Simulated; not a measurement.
# CoSi2 (Fm-3m) under biaxial strain in the (001) plane

Wanted: the shifts of the zone-centre modes of CoSi2 (Fm-3m) with strain.

Calculated with an electronic-structure code; DFT PBEsol, scalar-relativistic, plane waves, PAW; PAW set soft_1.

The database entry behind the starting cell differs from later determinations by our own check (0.1 to 0.3 % short, probably kX units), so it need not match the best structure at ambient conditions.

## 1. The starting structure

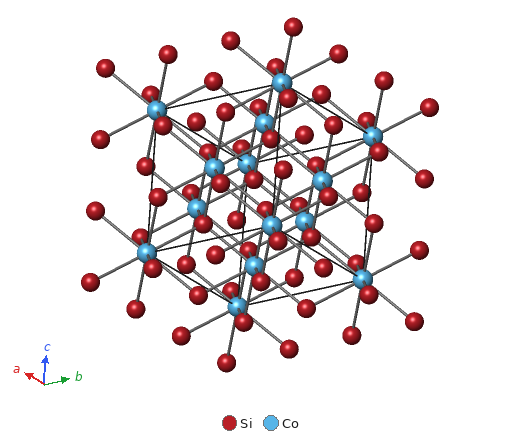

Start, viewed from a free direction; silicon red, cobalt blue. This picture shows the conventional cell, with its axes. Some periodic images of atoms are drawn too.

Coordinates:

```cif
data_structure
_symmetry_space_group_name_H-M 'P 1'
_symmetry_Int_Tables_number 1
_cell_length_a 3.7873
_cell_length_b 3.7873
_cell_length_c 3.7873
_cell_angle_alpha 60.000
_cell_angle_beta 60.000
_cell_angle_gamma 60.000
_cell_volume 38.41
loop_
_atom_site_label
_atom_site_type_symbol
_atom_site_fract_x
_atom_site_fract_y
_atom_site_fract_z
_atom_site_occupancy
Si1 Si 0.25000 0.25000 0.25000 1
Si2 Si 0.75000 0.75000 0.75000 1
Co3 Co 0.00000 0.00000 0.00000 1
```

## 2. Relaxation

The cell and atoms are relaxed, since residual forces and stress would shift the frequencies.

File input.yaml:

```yaml
crystal:
  lattice:
    - [0.0, 2.678, 2.678]
    - [2.678, 0.0, 2.678]
    - [2.678, 2.678, 0.0]
  atoms:
    - { symbol: Si, position: [0.25, 0.25, 0.25] }
    - { symbol: Si, position: [0.75, 0.75, 0.75] }
    - { symbol: Co, position: [0.0, 0.0, 0.0] }
kpoints:
  mp_grid: { grid: [14, 14, 14] }
hamiltonian:
  xc: pbesol
  pseudopotentials: { kind: paw, paw: { folder: soft_1 }, xc_functional: pbe }
scf:
  occupations: { method: gaussian, width: 0.1 }
output:
  forces: true
  stress: true
  eigenvalues: true
  write_density: true
  write_potential: true
  elf: true
  volumetric_format: npy
relax:
  adjacent_minimum: "off"
  f_tol: 0.005
  max_steps: 80
  cell: { stress_tol: 0.05 }
```

The run is started by

```console
$ dft run input.yaml --threads 4 --pin off --max-ram 10240MiB --backend cpu --events-out ev --progress --plain --runs-dir out
```

Numbers of over 12 decimals in the logs are rounded to 6 here.

Log:

```text
Engine: dft, x86_64-unknown-linux-gnu
Pseudopotentials: kind: paw
Pseudopotential: Si, paw, valence charge 4, recommended cutoff 420 eV (normal), soft_1/Si.paw
Pseudopotential: Co, paw, valence charge 17, recommended cutoff 420 eV (normal), soft_1/Co.paw
Functional definition: PBEsol
  exchange = pbesol_x
  correlation = pbesol_c
Crystal: 3 atoms, lattice volume = 38.412 Å³
Basis set: ecut = 420 eV, 749 PW (Γ), exchange–correlation on 54×54×54 points (8 copies of the dense FFT grid, shifted against one another)
Bands: 17, of which v1, the nominal top of the filled ones, is band 13 counted from 1 (12 counted from 0)
Symmetry: 48 space group operations
Space group: Fm-3m (ITA 225), of the structure as read, at distance tolerance 3.4e-5 Å
k-points: 104 of 2744
Non-local potential: Si, projectors of the file, l = 0: 2, l = 1: 2, l = 2: 1
Non-local potential: Co, projectors of the file, l = 0: 3, l = 1: 2, l = 2: 3, l = 3: 1
PAW form: soft (Blöchl's): semilocal exchange-correlation on the pseudo side does not see the compensation charge
PAW frozen core: Si, regenerated for the run's functional, and the local potential with it (the file was generated under x = pbe(κ = 0.804, μ = 0.219515), c = pbe(β = 0.066725))
PAW frozen core: Co, regenerated for the run's functional, and the local potential with it (the file was generated under x = pbe(κ = 0.804, μ = 0.219515), c = pbe(β = 0.066725))
PAW one-centre angular grid: Si, 110 points (default); XC on 64 Gauss nodes
PAW one-centre angular grid: Co, 590 points (default); XC on 64 Gauss nodes
Initial density: superposition of atomic densities (chi_scale 0.1, normalization cell, long waves kept (reshape's long-wave potential 0.00 eV rms))
Initial wavefunctions: pseudopotential atomic-orbital guess
Functional: x = pbesol(κ = 0.804, μ = 0.123457), c = pbesol(β = 0.046)
SCF iter   1: F=—  HF=-6338.972903 eV  |F-HF|=—  |Δ(HF+E_count)|=         —  Δρ=1.40e-1  dr2=8.43e0  ethr=3.10e-3  ⟨swp⟩=5.5  Hψ=9161  notcnv=0
preconditioner: auto → Kerker (q_TF=auto, 2.540 Å⁻¹)  [metal: Δε(μ)=0.012 eV  Ē_g=8.735 eV  σ=0.100 eV  W_gap=0.07  n_scr=14 (ndim 8)  ℏωp=24.7 eV  f_vac=0.000  D(μ)=1.20/eV (n_scr^D=14)]
SCF iter   2: F=—  HF=-6338.209462 eV  |F-HF|=—  |Δ(HF+E_count)|=   7.63e-1  Δρ=5.93e-2  dr2=2.11e0  ethr=3.10e-3  ⟨swp⟩=2.5  Hψ=3549  notcnv=0  defer=41
SCF iter   3: F=—  HF=-6337.742307 eV  |F-HF|=—  |Δ(HF+E_count)|=   4.67e-1  Δρ=2.11e-2  dr2=2.40e-1  ethr=3.10e-3  ⟨swp⟩=2.2  Hψ=3052  notcnv=0  defer=41
SCF iter   4: F=—  HF=-6337.713230 eV  |F-HF|=—  |Δ(HF+E_count)|=   2.91e-2  Δρ=9.55e-3  dr2=2.56e-2  ethr=9.60e-4  ⟨swp⟩=2.0  Hψ=3000  notcnv=0  defer=39
SCF iter   5: F=—  HF=-6337.712333 eV  |F-HF|=—  |Δ(HF+E_count)|=   8.97e-4  Δρ=3.26e-3  dr2=5.33e-3  ethr=1.02e-4  ⟨swp⟩=1.1  Hψ=1829  notcnv=0  defer=39
SCF iter   6: F=—  HF=-6337.711629 eV  |F-HF|=—  |Δ(HF+E_count)|=   7.04e-4  Δρ=7.70e-4  dr2=4.06e-4  ethr=2.13e-5  ⟨swp⟩=1.1  Hψ=1766  notcnv=0  defer=39
SCF iter   7: F=—  HF=-6337.711637 eV  |F-HF|=—  |Δ(HF+E_count)|=   8.21e-6  Δρ=1.45e-4  dr2=1.34e-5  ethr=1.62e-6  ⟨swp⟩=2.4  Hψ=2538  notcnv=0  defer=39
SCF iter   8: F=—  HF=-6337.711630 eV  |F-HF|=—  |Δ(HF+E_count)|=   7.42e-6  Δρ=1.57e-5  dr2=1.59e-7  ethr=5.35e-8  ⟨swp⟩=2.1  Hψ=2195  notcnv=0  defer=39
SCF iter   9: F=-6337.711630 eV  HF=-6337.711630 eV  |F-HF|=2.00e-9  |Δ(HF+E_count)|=   3.52e-8  Δρ=2.90e-6  dr2=2.74e-9  ethr=4.00e-10  ⟨swp⟩=10.3  Hψ=12269  notcnv=0
SCF 1 converged in 9 iterations: F = -6337.711630 eV  dr2 = 2.74e-9
  greatest PAW one-centre occupation: 1.000 electrons in one spin orbital (limit 2), on the Co atom at site 2 (counted from 0), in its partial waves of l = 1
relax step   1: F+E_penalty+E_count = -6337.71162969 eV  Δ(F+E_penalty+E_count) = +0.000e0 eV  max|allowed force component| = 3.084e-17 eV/Å  Δτ_max = 0.0000 Å  P = -4.471 GPa  Ω = 38.412 Å³  (9 SCF iters, dr2 threshold 1.00e-7 eV, accepted)
Crystal: 3 atoms, lattice volume = 37.863 Å³
Basis set: ecut = 420 eV, 725 PW (Γ), exchange–correlation on 54×54×54 points (8 copies of the dense FFT grid, shifted against one another)
Initial density: handed on by an earlier stage of this run
Initial wavefunctions: those handed on with the density
iter 1 solved again at ethr=2.96e-6 eV; its pass at ethr=3.10e-3 eV (dr2=7.39e-4 eV) is discarded
SCF iter   1: F=—  HF=-6337.722904 eV  |F-HF|=—  |Δ(HF+E_count)|=         —  Δρ=1.23e-3  dr2=7.91e-4  ethr=2.96e-6  ⟨swp⟩=1.5  Hψ=10266  notcnv=0
preconditioner: auto → Kerker (q_TF=auto, 2.546 Å⁻¹)  [metal: Δε(μ)=0.090 eV  Ē_g=8.269 eV  σ=0.100 eV  W_gap=0.40  n_scr=14 (ndim 8)  ℏωp=24.9 eV  f_vac=0.000  D(μ)=1.03/eV (n_scr^D=8)]
SCF iter   2: F=—  HF=-6337.722819 eV  |F-HF|=—  |Δ(HF+E_count)|=   8.51e-5  Δρ=7.86e-4  dr2=3.69e-4  ethr=2.96e-6  ⟨swp⟩=1.0  Hψ=1768  notcnv=0
SCF iter   3: F=—  HF=-6337.722732 eV  |F-HF|=—  |Δ(HF+E_count)|=   8.72e-5  Δρ=1.96e-4  dr2=2.10e-5  ethr=1.48e-6  ⟨swp⟩=1.8  Hψ=2367  notcnv=0
SCF iter   4: F=—  HF=-6337.722723 eV  |F-HF|=—  |Δ(HF+E_count)|=   8.74e-6  Δρ=1.10e-4  dr2=4.15e-6  ethr=8.40e-8  ⟨swp⟩=2.1  Hψ=2310  notcnv=0
SCF iter   5: F=—  HF=-6337.722724 eV  |F-HF|=—  |Δ(HF+E_count)|=   6.61e-7  Δρ=3.40e-5  dr2=5.54e-7  ethr=1.66e-8  ⟨swp⟩=1.0  Hψ=1768  notcnv=0
SCF iter   6: F=-6337.722724 eV  HF=-6337.722724 eV  |F-HF|=3.97e-10  |Δ(HF+E_count)|=   1.21e-7  Δρ=7.44e-6  dr2=2.58e-8  ethr=1.20e-9  ⟨swp⟩=8.9  Hψ=11223  notcnv=0
SCF 2 converged in 6 iterations: F = -6337.722724 eV  dr2 = 2.58e-8
relax step   2: F+E_penalty+E_count = -6337.72272372 eV  Δ(F+E_penalty+E_count) = -1.109e-2 eV  max|allowed force component| = 4.009e-17 eV/Å  Δτ_max = 0.0000 Å  P = -1.884 GPa  Ω = 37.863 Å³  energy of the carried Pulay correction = +1.581e-4 eV  (6 SCF iters, dr2 threshold 3.00e-7 eV, accepted)
Crystal: 3 atoms, lattice volume = 37.474 Å³
iter 1 solved again at ethr=1.74e-6 eV; its pass at ethr=3.10e-3 eV (dr2=4.35e-4 eV) is discarded
SCF iter   1: F=—  HF=-6337.725145 eV  |F-HF|=—  |Δ(HF+E_count)|=         —  Δρ=8.89e-4  dr2=4.06e-4  ethr=1.74e-6  ⟨swp⟩=2.0  Hψ=10278  notcnv=0
preconditioner: auto → Kerker (q_TF=auto, 2.550 Å⁻¹)  [metal: Δε(μ)=0.092 eV  Ē_g=8.343 eV  σ=0.100 eV  W_gap=0.41  n_scr=14 (ndim 8)  ℏωp=25.0 eV  f_vac=0.000  D(μ)=1.02/eV (n_scr^D=8)]
SCF iter   2: F=—  HF=-6337.725104 eV  |F-HF|=—  |Δ(HF+E_count)|=   4.14e-5  Δρ=5.71e-4  dr2=1.91e-4  ethr=1.62e-6  ⟨swp⟩=1.0  Hψ=1768  notcnv=0
SCF iter   3: F=—  HF=-6337.725046 eV  |F-HF|=—  |Δ(HF+E_count)|=   5.81e-5  Δρ=1.40e-4  dr2=1.06e-5  ethr=7.64e-7  ⟨swp⟩=1.8  Hψ=2375  notcnv=0
SCF iter   4: F=—  HF=-6337.725047 eV  |F-HF|=—  |Δ(HF+E_count)|=   7.84e-7  Δρ=8.16e-5  dr2=2.21e-6  ethr=4.25e-8  ⟨swp⟩=2.1  Hψ=2343  notcnv=0
iter 5 did not close the SCF: its close was put off for the readings that it lacked (scf_convergence_deferred on its scf_iter line)
SCF iter   5: F=-6337.725047 eV  HF=-6337.725047 eV  |F-HF|=1.48e-8  |Δ(HF+E_count)|=   3.35e-7  Δρ=2.40e-5  dr2=2.83e-7  ethr=8.83e-9  ⟨swp⟩=1.0  Hψ=1768  notcnv=0
SCF iter   6: F=-6337.725047 eV  HF=-6337.725047 eV  |F-HF|=3.90e-10  |Δ(HF+E_count)|=   6.45e-8  Δρ=5.56e-6  dr2=1.43e-8  ethr=1.13e-9  ⟨swp⟩=6.3  Hψ=10571  notcnv=0
SCF 3 converged in 6 iterations: F = -6337.725047 eV  dr2 = 1.43e-8
relax step   3: F+E_penalty+E_count = -6337.72504709 eV  Δ(F+E_penalty+E_count) = -2.323e-3 eV  max|allowed force component| = 1.049e-16 eV/Å  Δτ_max = 0.0000 Å  P = +0.085 GPa  Ω = 37.474 Å³  energy of the carried Pulay correction = +2.717e-4 eV  (6 SCF iters, dr2 threshold 3.00e-7 eV, accepted)
[...]
relax step   4: F+E_penalty+E_count = -6337.72504663 eV  Δ(F+E_penalty+E_count) = +4.564e-7 eV  max|allowed force component| = 8.943e-17 eV/Å  Δτ_max = 0.0000 Å  P = +0.000 GPa  Ω = 37.490 Å³  energy of the carried Pulay correction = +2.670e-4 eV  (6 SCF iters, accepted)
Initial wavefunctions: pseudopotential atomic-orbital guess (no wavefunctions were taken with the density)
iter 1 solved again at ethr=8.16e-7 eV; its pass at ethr=3.10e-3 eV (dr2=2.04e-4 eV) is discarded
SCF iter   1: F=—  HF=-6337.724789 eV  |F-HF|=—  |Δ(HF+E_count)|=         —  Δρ=2.68e-5  dr2=3.49e-8  ethr=8.16e-7  ⟨swp⟩=3.1  Hψ=13650  notcnv=0
eigensolver tolerance schedule: the retry pair's looser diagonalisation over-reported the residual by 5846.69 of it (diagonalisation noise at an unbounded share of the residual, at the tolerance the schedule requests for it); recorded, not acted on — ethr = c·dr2/N_el stays at c = 1.0e-1
SCF iter   2: F=—  HF=-6337.724779 eV  |F-HF|=—  |Δ(HF+E_count)|=   1.02e-5  Δρ=2.02e-5  dr2=7.32e-8  ethr=1.39e-10  ⟨swp⟩=2.6  Hψ=3365  notcnv=0
SCF iter   3: F=—  HF=-6337.724779 eV  |F-HF|=—  |Δ(HF+E_count)|=  9.38e-10  Δρ=4.22e-6  dr2=2.11e-9  ethr=1.39e-10  ⟨swp⟩=1.7  Hψ=2136  notcnv=0
SCF iter   4: F=—  HF=-6337.724779 eV  |F-HF|=—  |Δ(HF+E_count)|=  5.58e-10  Δρ=1.05e-6  dr2=1.88e-10  ethr=8.44e-12  ⟨swp⟩=2.1  Hψ=2509  notcnv=0
SCF iter   5: F=—  HF=-6337.724779 eV  |F-HF|=—  |Δ(HF+E_count)|=  1.33e-10  Δρ=4.12e-7  dr2=4.58e-11  ethr=1.00e-12  ⟨swp⟩=1.1  Hψ=1933  notcnv=0
SCF iter   6: F=-6337.724779 eV  HF=-6337.724779 eV  |F-HF|=0.00e0  |Δ(HF+E_count)|=  1.82e-12  Δρ=9.86e-8  dr2=2.88e-12  ethr=1.00e-12  ⟨swp⟩=5.3  Hψ=6830  notcnv=0
SCF 5 converged in 6 iterations: F = -6337.724779 eV  dr2 = 2.88e-12
relax step   5: F+E_penalty+E_count = -6337.72477855 eV  Δ(F+E_penalty+E_count) = +2.681e-4 eV  max|allowed force component| = 1.480e-16 eV/Å  Δτ_max = 0.0000 Å  P = +0.003 GPa  Ω = 37.490 Å³  stress off target by 2.92e-3 GPa  SCF on the basis re-selected at this cell (its energy is not comparable with the rows above)  (6 SCF iters)
basis re-selected at this cell: Δ(F+E_penalty+E_count) = +2.681e-4 eV, ΔP = +0.003 GPa vs the last step (what re-selecting the basis moved, of the pressure what is left beyond the Pulay correction that the steps carried, after the strain that the cell walked since its last selection, with what the two solves' SCF thresholds leave and, on support functions, any second-order correction that the steps lacked; it is no m [...]
SCF converged after 6 iterations
Free energy (F): -6337.724779 eV
Harris-Foulkes:  -6337.724779 eV  (|F-HF|=0.00e0)
Internal energy: -6337.719665 eV  (E = F + TS)
E sigma→0 (E₀):  -6337.722222 eV
Entropy (-TS):   -0.005114 eV (-1.705 meV/atom)
Fermi energy:    13.182152 eV
--- Per-component energies (eV) ---
  E_band       = -277.305279
  E_kinetic    = 385.889935
  E_local      = -3883.204834  (includes V_loc(G=0)·N_el)
  E_nonlocal   = 481.162434
  E_hartree    = 1760.951915
  E_xc         = -208.815467
  E_vxc        = -221.187919  (∫ρ·V_xc dr)
  E_paw        = -2536.623723  (= ΣΔE_a)
  E_vpaw       = -561.868615  (= ΣTr[D̂ρ^β])
  E_aug_tail   = 0.000013  (compensation charges beyond the density's cutoff)
  E_ewald      = -2337.331479
  E_core_change = 0.251541  (= ΣΔE_core)
  E_smearing   = -0.005114  (= −TS)
  E_closure    = -0.000000  (closes the sum)
  Σ components = -6337.724779   (vs F -6337.724779, Δ=0.00e0)
--- Forces (eV/Å), atoms counted from 1 ---
  atom   1  Si     0.00000000     0.00000000     0.00000000
  atom   2  Si    -0.00000000    -0.00000000    -0.00000000
  atom   3  Co     0.00000000    -0.00000000     0.00000000
  max |Σ_I F_I| component: 3.24e-17 eV/Å
--- Stress (GPa, compression-positive) ---
        0.002920      -0.000000      -0.000000
       -0.000000       0.002920      -0.000000
       -0.000000      -0.000000       0.002920
  P = ⅓ Tr σ = 0.0029 GPa (0.029 kbar)
--- Band table (eV; the first three rows and the last of 104) ---
  k-point 0: bands = [... 9 lower, 11.1793, 14.1813, 16.5892, 16.5892, 16.5892, 16.7069, 16.7069, 16.7069]
  k-point 1: bands = [... 9 lower, 11.1544, 14.2287, 15.3834, 15.9914, 15.9914, 17.3394, 17.3394, 17.9927]
  k-point 2: bands = [... 9 lower, 11.0946, 13.6832, 15.0370, 15.3580, 15.3580, 17.7023, 17.7023, 18.4057]
  k-point 103: bands = [... 9 lower, 10.9051, 11.1293, 11.6527, 12.4396, 16.3528, 17.5761, 18.4570, 20.4280]
--- Relaxed structure (4 steps of the walk, 4 accepted, 1 SCFs on fresh bases) ---
  F+E_penalty+E_count = -6337.72477855 eV   max|allowed force component| = 1.480e-16 eV/Å   (the final SCF, on the basis selected at the relaxed cell)
  cell:  # Å, volume = 37.4899 Å³
    - [0, 2.656408, 2.656408]
    - [2.656408, 0, 2.656408]
    - [2.656408, 2.656408, 0]
  atoms:
    - { symbol: Si, position: [0.25, 0.25, 0.25] }
    - { symbol: Si, position: [0.75, 0.75, 0.75] }
    - { symbol: Co, position: [0, 0, 0] }
```

Run time: 24 s. Hardware: 4 threads of Intel Xeon at 2.50GHz (Skylake/Cascade Lake), shared host; peak memory 0.42 GiB; 47 s of CPU time.

This run has no spin polarisation, although Co can carry a moment.

Relaxation path:

```tsv
step	energy less that of the first step (eV)	largest force component (eV/Å)	pressure (GPa)	volume (Å³)
1	0.0000	0.0000	-4.47	38.41
2	-0.0111	0.0000	-1.88	37.86
3	-0.0134	0.0000	0.08	37.47
4	-0.0134	0.0000	0.00	37.49
5*	-0.0131	0.0000	0.00	37.49
```

Relaxation steps marked * repeat the geometry before them on a plane-wave basis chosen anew for their cell, so energy and pressure can jump there.

The run keeps the 48 symmetry operations that it works with, so distortions that break them were not tested.

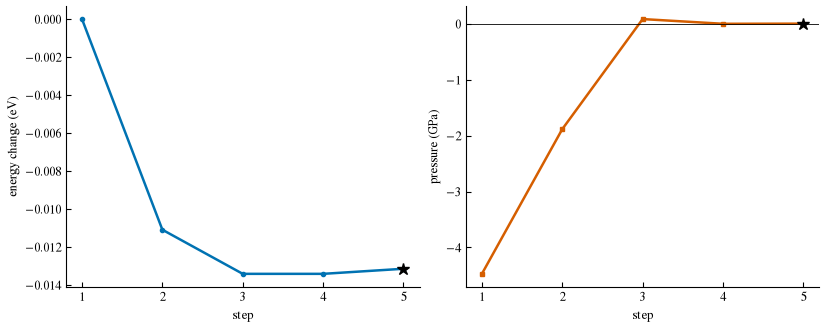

Energy and pressure along the relaxation. Stars mark steps on a basis chosen anew.

```tsv
conventional cell, symmetrised	before	after	change
a (Å)	5.356	5.313	-0.8 %
b (Å)	5.356	5.313	-0.8 %
c (Å)	5.356	5.313	-0.8 %
volume (Å³/atom)	12.80	12.50	-2.4 %
```

The relaxed structure:

```cif
data_structure
_symmetry_space_group_name_H-M 'P 1'
_symmetry_Int_Tables_number 1
_cell_length_a 3.7567
_cell_length_b 3.7567
_cell_length_c 3.7567
_cell_angle_alpha 60.000
_cell_angle_beta 60.000
_cell_angle_gamma 60.000
_cell_volume 37.49
loop_
_atom_site_label
_atom_site_type_symbol
_atom_site_fract_x
_atom_site_fract_y
_atom_site_fract_z
_atom_site_occupancy
Si1 Si 0.25000 0.25000 0.25000 1
Si2 Si 0.75000 0.75000 0.75000 1
Co3 Co 0.00000 0.00000 0.00000 1
```

Numbers from this step:

```yaml
pressure: 0.002920 GPa
volume_per_atom: 12.50 Å³
gap_on_the_k_mesh: 0 eV
```

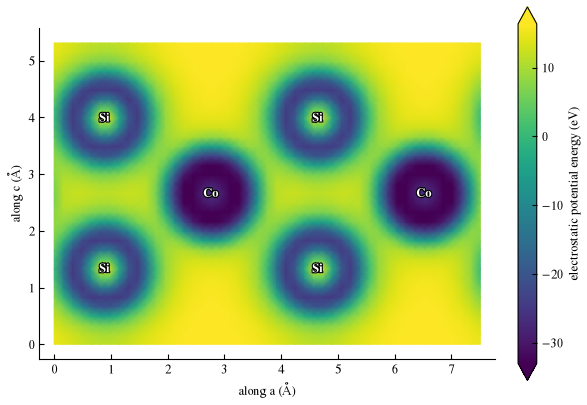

Electrostatic potential energy in the ac plane of a cell with a along [110], b along [-110] and c along [001] of the cube at fractional y = 0.000, with atoms of Si and Co within 0.2 Å of it. With pseudopotentials it is smooth inside the atoms' cores, unlike the true potential. The map starts off the cell's origin, so that atoms lie inside it.

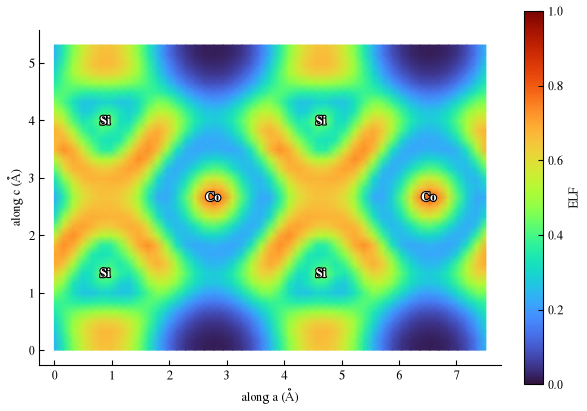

ELF in the ac plane of a cell with a along [110], b along [-110] and c along [001] of the cube at fractional y = 0.000, with atoms of Si and Co within 0.2 Å of it. It is the smooth field of the valence electrons, not physical close to the nuclei. The map starts off the cell's origin, so that atoms lie inside it.

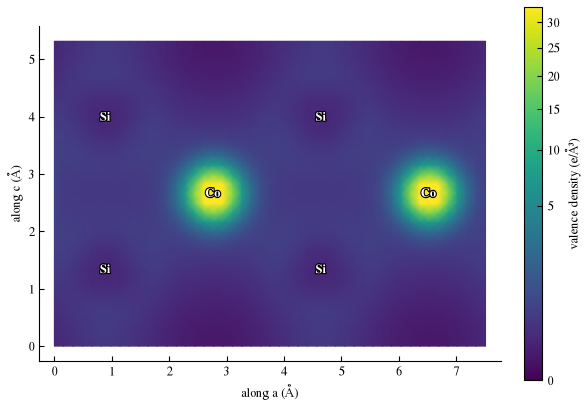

Valence density in the ac plane of a cell with a along [110], b along [-110] and c along [001] of the cube at fractional y = 0.000, with atoms of Si and Co within 0.2 Å of it. It is the smooth field of the valence electrons, not physical close to the nuclei. The map starts off the cell's origin, so that atoms lie inside it. The colour scale is stretched toward low values.

In this step the volume went from 12.80 to 12.50 Å³/atom.

## 3. Tight relaxation

Phonons need small forces and stress, so the relaxation is finished with tight tolerances on 16×16×16 k points.

File input.yaml:

```yaml
crystal:
  lattice:
    - [0.0, 2.656408274, 2.656408274]
    - [2.656408274, 0.0, 2.656408274]
    - [2.656408274, 2.656408274, 0.0]
  atoms:
    - { symbol: Si, position: [0.25, 0.25, 0.25] }
    - { symbol: Si, position: [0.75, 0.75, 0.75] }
    - { symbol: Co, position: [0.0, 0.0, 0.0] }
kpoints:
  mp_grid: { grid: [16, 16, 16] }
hamiltonian:
  xc: pbesol
  pseudopotentials: { kind: paw, paw: { folder: soft_1 }, xc_functional: pbe }
scf:
  occupations: { method: methfessel_paxton, width: 0.2 }
output:
  forces: true
  stress: true
  eigenvalues: true
relax:
  adjacent_minimum: "off"
  f_tol: 0.001
  max_steps: 60
  cell: { stress_tol: 0.01 }
```

Log:

```text
[...]
Crystal: 3 atoms, lattice volume = 37.490 Å³
Basis set: ecut = 420 eV, 725 PW (Γ), exchange–correlation on 54×54×54 points (8 copies of the dense FFT grid, shifted against one another)
Bands: 17, of which v1, the nominal top of the filled ones, is band 13 counted from 1 (12 counted from 0)
Symmetry: 48 space group operations
[...]
k-points: 145 of 4096
[...]
k-point 144: bands = [... 9 lower, 10.7892, 11.1326, 11.6582, 12.4727, 16.9269, 16.9269, 18.9635, 19.8477]
--- Relaxed structure (3 steps of the walk, 3 accepted, 1 SCFs on fresh bases) ---
[...]
cell:  # Å, volume = 37.4843 Å³
    - [0, 2.656275, 2.656275]
    - [2.656275, 0, 2.656275]
    - [2.656275, 2.656275, 0]
  atoms:
    - { symbol: Si, position: [0.25, 0.25, 0.25] }
    - { symbol: Si, position: [0.750000, 0.750000, 0.750000] }
    - { symbol: Co, position: [0, 0, 0] }
[key lines of the parts left out:]
SCF converged after 9 iterations
Free energy (F): -6337.721802 eV
Fermi energy:    13.149055 eV
P = ⅓ Tr σ = 0.0001 GPa (0.001 kbar)
```

Elapsed: 22 s, on 4 threads; peak memory 0.43 GiB.

Little changed from the start: no atom moved by 0.005 Å and no cell edge by 0.1 %.

This step gave:

* pressure: 9.37e-5 GPa
* volume per atom: 12.49 Å³

The forces vanish by symmetry and the pressure is 0.000 GPa, within the tolerances set. The cell now holds 12.49 Å³/atom.

(Continued in part 2 of 2.)

[Logs are printed without paths, hosts, clocks, repeated set-up lines and the standing remarks that a program may print on its own settings, such as how far it seeks lower states.]

[Hosts, paths, dates, database ids (printed as entryN), source tags and the programs' standing remarks are cut or masked in the printed files.]
